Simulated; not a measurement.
# SiO2 (P3_121): the host for defect calculations

Aim: the runs on the perfect crystal SiO2 (P3_121) that a defect calculation needs first.

Method: plane-wave PAW DFT, r2SCAN; single point of the host's primitive cell on a dense mesh; PAW set soft_1, in the first sound run; inputs show where later runs differ.

## 1. The structure

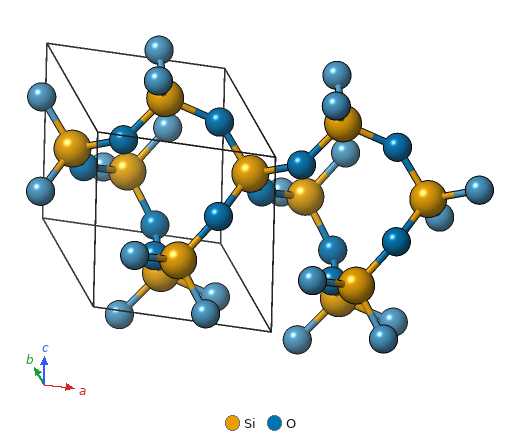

Start, viewed slightly off an axis; silicon orange, oxygen blue. 2×1×1 cells are drawn. Some periodic images of atoms are drawn too.

## 2. Primitive cell on a dense mesh

A dense mesh gives the host's converged energy, against which the supercell's sampling is tested.

Input file dense/input.yaml:

```yaml
crystal:
  lattice:
    - [4.9211020672, 0.0, 0.0]
    - [-2.4605510336, 4.2617994048, 0.0]
    - [0.0, 0.0, 5.4165347629]
  atoms:
    - { symbol: Si, position: [0.5310287163, 0.5310287163, 0.0] }
    - { symbol: Si, position: [0.0, 0.4689712837, 0.6666666667] }
    - { symbol: Si, position: [0.4689712837, 0.0, 0.3333333333] }
    - { symbol: O, position: [0.2690380509, 0.413212997, 0.7845842363] }
    - { symbol: O, position: [0.586787003, 0.8558250538, 0.1179175696] }
    - { symbol: O, position: [0.1441749462, 0.7309619491, 0.4512509029] }
    - { symbol: O, position: [0.413212997, 0.2690380509, 0.2154157637] }
    - { symbol: O, position: [0.7309619491, 0.1441749462, 0.5487490971] }
    - { symbol: O, position: [0.8558250538, 0.586787003, 0.8820824304] }
basis:
  ecutwfc: 500
  xc_grid: 2
hamiltonian:
  xc: r2scan
  pseudopotentials: { kind: paw, paw: { folder: soft_1 } }
kpoints:
  mp_grid: { grid: [7, 7, 5] }
scf:
  occupations: { method: fermi_dirac, width: 0.01 }
  max_iter: 80
```

Launch:

```console
$ dft run input.yaml --threads 4 --pin off --max-ram 7536MiB --backend cpu --events-out ev --progress --plain --runs-dir out
```

Numbers of over 12 decimals in the logs are rounded to 6 here.

The program printed:

```text
Engine: dft, aarch64-unknown-linux-gnu
Pseudopotentials: kind: paw
Pseudopotential: Si, paw, valence charge 4, recommended cutoff 500 eV (meta_gga), soft_1/Si.paw
Pseudopotential: O, paw, valence charge 6, recommended cutoff 500 eV (meta_gga), soft_1/O.paw
Functional definition: r2SCAN
  parameter k0 = 0.174
  parameter k1 = 0.065
  parameter a1 = 4.9479
  exchange = r2scan_x(k0 = k0, k1 = k1, a1 = a1)
  correlation = r2scan_c
Crystal: 9 atoms, lattice volume = 113.600 Å³
Basis set: ecut = 500 eV, 2869 PW (Γ), exchange–correlation on 72×72×80 points (8 copies of the dense FFT grid, shifted against one another)
Bands: 33, of which v1, the nominal top of the filled ones, is band 24 counted from 1 (23 counted from 0)
Symmetry: 6 space group operations
Space group: P3121 (ITA 152), of the structure as read, at distance tolerance 4.8e-5 Å
k-points: 32 of 245 (time reversal used)
Non-local potential: Si, projectors of the file, l = 0: 2, l = 1: 2, l = 2: 1
Non-local potential: O, projectors of the file, l = 0: 2, l = 1: 2, l = 2: 1
PAW form: soft (Blöchl's): semilocal exchange-correlation on the pseudo side does not see the compensation charge
PAW frozen core: Si, regenerated for the run's functional (the file was generated under x = pbe(κ = 0.804, μ = 0.219515), c = pbe(β = 0.066725))
PAW frozen core: O, regenerated for the run's functional (the file was generated under x = pbe(κ = 0.804, μ = 0.219515), c = pbe(β = 0.066725))
PAW one-centre angular grid: Si, 302 points (default); XC on 160 Gauss nodes
PAW one-centre angular grid: O, 302 points (default); XC on 160 Gauss nodes
Initial density: superposition of atomic densities (chi_scale 0.1, normalization cell, long waves kept (reshape's long-wave potential 0.01 eV rms))
Initial wavefunctions: pseudopotential atomic-orbital guess
Functional: x = r2scan, c = r2scan; τ floored in thin density (d = 2e-4 eV/Å³)
SCF iter   1: F=—  HF=-5343.922930 eV  |F-HF|=—  |Δ(HF+E_count)|=         —  Δρ=1.31e-1  dr2=1.77e1  dr2_τ=2.05e0  ethr=3.10e-3  ⟨swp⟩=7.2  Hψ=5544  notcnv=0
preconditioner: auto → Resta (q_TF=auto, 2.363 Å⁻¹)  ε∞=2.6  [insulator: Δε(μ)=7.818 eV  Ē_g=19.266 eV  σ=0.010 eV  W_gap=1.00  n_scr=22 (ndim 8)  ℏωp=24.1 eV  f_vac=0.003  D(μ)=0.00/eV (n_scr^D=0)  ε∞_Penn≈2.6]
SCF iter   2: F=—  HF=-5339.844308 eV  |F-HF|=—  |Δ(HF+E_count)|=    4.08e0  Δρ=4.39e-2  dr2=1.06e0  dr2_τ=3.64e-1  ethr=3.10e-3  ⟨swp⟩=3.7  Hψ=2665  notcnv=0  defer=79
SCF iter   3: F=—  HF=-5340.237316 eV  |F-HF|=—  |Δ(HF+E_count)|=   3.93e-1  Δρ=2.18e-2  dr2=2.87e-1  dr2_τ=2.15e-2  ethr=2.20e-3  ⟨swp⟩=2.9  Hψ=1267  notcnv=0  defer=47
automatic band count: iteration 3 solves 32 bands in place of 33: the levels show a gap, and the empty bands left out lie too high to hold charge; the band table lists the bands solved (type scf.n_extra_bands for more)
SCF iter   4: F=—  HF=-5340.298688 eV  |F-HF|=—  |Δ(HF+E_count)|=   6.14e-2  Δρ=1.45e-3  dr2=1.40e-3  dr2_τ=2.10e-4  ethr=5.98e-4  ⟨swp⟩=4.0  Hψ=2141  notcnv=0  defer=47
SCF iter   5: F=—  HF=-5340.300241 eV  |F-HF|=—  |Δ(HF+E_count)|=   1.55e-3  Δρ=2.30e-4  dr2=6.29e-5  dr2_τ=7.76e-6  ethr=2.92e-6  ⟨swp⟩=3.0  Hψ=1886  notcnv=0  defer=47
SCF iter   6: F=—  HF=-5340.300311 eV  |F-HF|=—  |Δ(HF+E_count)|=   7.00e-5  Δρ=4.94e-5  dr2=2.60e-6  dr2_τ=2.93e-7  ethr=1.31e-7  ⟨swp⟩=2.2  Hψ=1848  notcnv=0  defer=47
SCF iter   7: F=-5340.300314 eV  HF=-5340.300314 eV  |F-HF|=4.27e-8  |Δ(HF+E_count)|=   2.70e-6  Δρ=6.74e-6  dr2=5.25e-8  dr2_τ=4.70e-9  ethr=2.37e-10  ⟨swp⟩=3.4  Hψ=2708  notcnv=0
SCF 1 converged in 7 iterations: F = -5340.300314 eV  dr2 = 5.25e-8
  greatest PAW one-centre occupation: 0.868 electrons in one spin orbital (limit 2), on the O atom at site 7 (counted from 0), in its partial waves of l = 0
SCF converged after 7 iterations
Free energy (F): -5340.300314 eV
Harris-Foulkes:  -5340.300314 eV  (|F-HF|=4.27e-8)
Internal energy: -5340.300314 eV  (E = F + TS)
E sigma→0 (E₀):  -5340.300314 eV
Fermi energy:    5.317769 eV
--- Per-component energies (eV) ---
  E_band       = -243.269690
  E_kinetic    = 1175.342535
  E_local      = -2933.058242  (includes V_loc(G=0)·N_el)
  E_nonlocal   = 373.925927
  E_hartree    = 1076.901392
  E_xc         = -590.261871
  E_vxc        = -777.986082  (∫ρ·V_xc dr)
  E_paw        = -2550.673748  (= ΣΔE_a)
  E_vpaw       = -283.961936  (= ΣTr[D̂ρ^β])
  E_aug_tail   = 0.001724  (compensation charges beyond the density's cutoff)
  E_vtau       = 48.668768  (kinetic-family band-sum trace: ∫τ·v_τ [+ j·A + Jᵃ·Aᵃ] dr)
  E_ewald      = -1892.057084
  E_core_change = -0.420946  (= ΣΔE_core)
  E_smearing   = -0.000000  (= −TS)
  E_closure    = -0.000000  (closes the sum)
  Σ components = -5340.300314   (vs F -5340.300314, Δ=0.00e0)
```

Wall time 4.4 s (4 threads of Arm Neoverse V2, shared host); peak memory 0.43 GiB.

In the SCF lines HF is the Harris–Foulkes energy and dr2 the Hartree energy of the density residual, in eV; the loop may stop once dr2 is under the threshold and the program's other checks hold. Hψ counts applications of the Hamiltonian.

## 3. Self-consistent run

This step: plane-wave PAW DFT, r2SCAN; single point of the defect-free supercell, a test of its k-points; PAW set soft_1.

System of this step: SiO2 (P3_121). The cell holds 54 atoms: 18 Si and 36 O. Cell: a = 8.524 Å, b = 8.524 Å, c = 10.833 Å, α = 90.0°, β = 90.0°, γ = 120.0°.

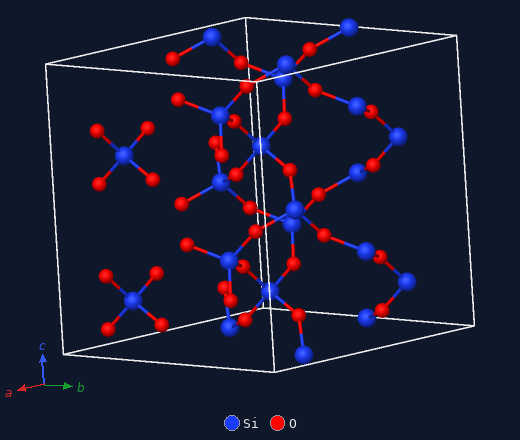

The cell of this step (silicon blue, oxygen red). Some periodic images of atoms are drawn too.

Input file pristine.sampling/input.yaml:

```yaml
crystal:
  lattice:
    - [7.3816531007, 4.2617994048, 0.0]
    - [-7.3816531007, 4.2617994048, 0.0]
    - [0.0, 0.0, 10.8330695259]
  atoms:
    - { symbol: Si, position: [0.0206858109, 0.5103429054, 0.0] }
    - { symbol: Si, position: [0.3540191442, 0.1770095721, 0.0] }
    - { symbol: Si, position: [0.6873524775, 0.8436762388, 0.0] }
    - { symbol: Si, position: [0.1563237612, 0.3126475225, 0.3333333334] }
    - { symbol: Si, position: [0.4896570946, 0.9793141891, 0.3333333334] }
    - { symbol: Si, position: [0.8229904279, 0.6459808558, 0.3333333334] }
    - { symbol: Si, position: [0.1563237612, 0.8436762388, 0.1666666666] }
    - { symbol: Si, position: [0.4896570946, 0.5103429054, 0.1666666666] }
    - { symbol: Si, position: [0.8229904279, 0.1770095721, 0.1666666666] }
    - { symbol: O, position: [0.2274170159, 0.1857959811, 0.3922921182] }
    - { symbol: O, position: [0.5607503493, 0.8524626477, 0.3922921182] }
    - { symbol: O, position: [0.8940836826, 0.5191293144, 0.3922921182] }
    - { symbol: O, position: [0.1475373523, 0.7082877015, 0.0589587848] }
    - { symbol: O, position: [0.4808706856, 0.3749543682, 0.0589587848] }
    - { symbol: O, position: [0.8142040189, 0.0416210349, 0.0589587848] }
    - { symbol: O, position: [0.2917122985, 0.4392496507, 0.2256254514] }
    - { symbol: O, position: [0.6250456318, 0.1059163174, 0.2256254514] }
    - { symbol: O, position: [0.9583789651, 0.7725829841, 0.2256254514] }
    - { symbol: O, position: [0.2274170159, 0.0416210349, 0.1077078818] }
    - { symbol: O, position: [0.5607503493, 0.7082877015, 0.1077078818] }
    - { symbol: O, position: [0.8940836826, 0.3749543682, 0.1077078818] }
    - { symbol: O, position: [0.2917122985, 0.8524626477, 0.2743745486] }
    - { symbol: O, position: [0.6250456318, 0.5191293144, 0.2743745486] }
    - { symbol: O, position: [0.9583789651, 0.1857959811, 0.2743745486] }
    - { symbol: O, position: [0.1475373523, 0.4392496507, 0.4410412152] }
    - { symbol: O, position: [0.4808706856, 0.1059163174, 0.4410412152] }
    - { symbol: O, position: [0.8142040189, 0.7725829841, 0.4410412152] }
    - { symbol: Si, position: [0.0206858109, 0.5103429054, 0.5] }
    - { symbol: Si, position: [0.3540191442, 0.1770095721, 0.5] }
    - { symbol: Si, position: [0.6873524775, 0.8436762388, 0.5] }
    - { symbol: Si, position: [0.1563237612, 0.3126475225, 0.8333333333] }
    - { symbol: Si, position: [0.4896570946, 0.9793141891, 0.8333333333] }
    - { symbol: Si, position: [0.8229904279, 0.6459808558, 0.8333333333] }
    - { symbol: Si, position: [0.1563237612, 0.8436762388, 0.6666666666] }
    - { symbol: Si, position: [0.4896570946, 0.5103429054, 0.6666666666] }
    - { symbol: Si, position: [0.8229904279, 0.1770095721, 0.6666666666] }
    - { symbol: O, position: [0.2274170159, 0.1857959811, 0.8922921182] }
    - { symbol: O, position: [0.5607503493, 0.8524626477, 0.8922921182] }
    - { symbol: O, position: [0.8940836826, 0.5191293144, 0.8922921182] }
    - { symbol: O, position: [0.1475373523, 0.7082877015, 0.5589587848] }
    - { symbol: O, position: [0.4808706856, 0.3749543682, 0.5589587848] }
    - { symbol: O, position: [0.8142040189, 0.0416210349, 0.5589587848] }
    - { symbol: O, position: [0.2917122985, 0.4392496507, 0.7256254514] }
    - { symbol: O, position: [0.6250456318, 0.1059163174, 0.7256254514] }
    - { symbol: O, position: [0.9583789651, 0.7725829841, 0.7256254514] }
    - { symbol: O, position: [0.2274170159, 0.0416210349, 0.6077078818] }
    - { symbol: O, position: [0.5607503493, 0.7082877015, 0.6077078818] }
    - { symbol: O, position: [0.8940836826, 0.3749543682, 0.6077078818] }
    - { symbol: O, position: [0.2917122985, 0.8524626477, 0.7743745486] }
    - { symbol: O, position: [0.6250456318, 0.5191293144, 0.7743745486] }
    - { symbol: O, position: [0.9583789651, 0.1857959811, 0.7743745486] }
    - { symbol: O, position: [0.1475373523, 0.4392496507, 0.9410412152] }
    - { symbol: O, position: [0.4808706856, 0.1059163174, 0.9410412152] }
    - { symbol: O, position: [0.8142040189, 0.7725829841, 0.9410412152] }
basis:
  ecutwfc: 500
  xc_grid: 2
hamiltonian:
  xc: r2scan
  pseudopotentials: { kind: paw, paw: { folder: soft_1 } }
kpoints:
  mp_grid: { grid: [1, 1, 1], shift: [0.25, 0.25, 0.25] }
scf:
  occupations: { method: fermi_dirac, width: 0.01 }
  max_iter: 80
```

The program printed:

```text
[...]
Crystal: 54 atoms, lattice volume = 681.598 Å³
Basis set: ecut = 500 eV, 17319 PW (Γ), exchange–correlation on 128×128×160 points (8 copies of the dense FFT grid, shifted against one another)
Bands: 198, of which v1, the nominal top of the filled ones, is band 144 counted from 1 (143 counted from 0)
Symmetry: 12 space group operations
k-points: 1
[...]
SCF iter   1: F=—  HF=-32063.541503 eV  |F-HF|=—  |Δ(HF+E_count)|=         —  Δρ=1.31e-1  dr2=1.06e2  dr2_τ=1.23e1  ethr=3.10e-3  ⟨swp⟩=6.0  Hψ=889  notcnv=0  defer=20
[...]
SCF iter   9: F=-32041.797976 eV  HF=-32041.797976 eV  |F-HF|=1.67e-8  |Δ(HF+E_count)|=   3.81e-8  Δρ=3.33e-6  dr2=5.45e-8  dr2_τ=1.95e-9  ethr=2.37e-10  ⟨swp⟩=3.0  Hψ=422  notcnv=0
SCF 1 converged in 9 iterations: F = -32041.797976 eV  dr2 = 5.45e-8
[...]
SCF converged after 9 iterations
Free energy (F): -32041.797976 eV
[...]
Internal energy: -32041.797976 eV  (E = F + TS)
E sigma→0 (E₀):  -32041.797976 eV
Fermi energy:    5.790119 eV
[...]
```

It took 7.6 s on 4 threads; peak memory 1.3 GiB.

This step gave:

```
energy over dense mesh : 7.24e-5 eV/atom
```

(Continued in part 2 of 3.)

[Logs are printed without paths, hosts, clocks, repeated set-up lines and the standing remarks that a program may print on its own settings, such as how far it seeks lower states.]

[Hosts, paths, dates, database ids (printed as entryN), source tags and the programs' standing remarks are cut or masked in the printed files.]

[Runs of the host that timed out are not shown.]

[For some hosts the program warned that the k-mesh of the response run may be too coarse for force constants and the static dielectric constant; such warnings are not always shown.]
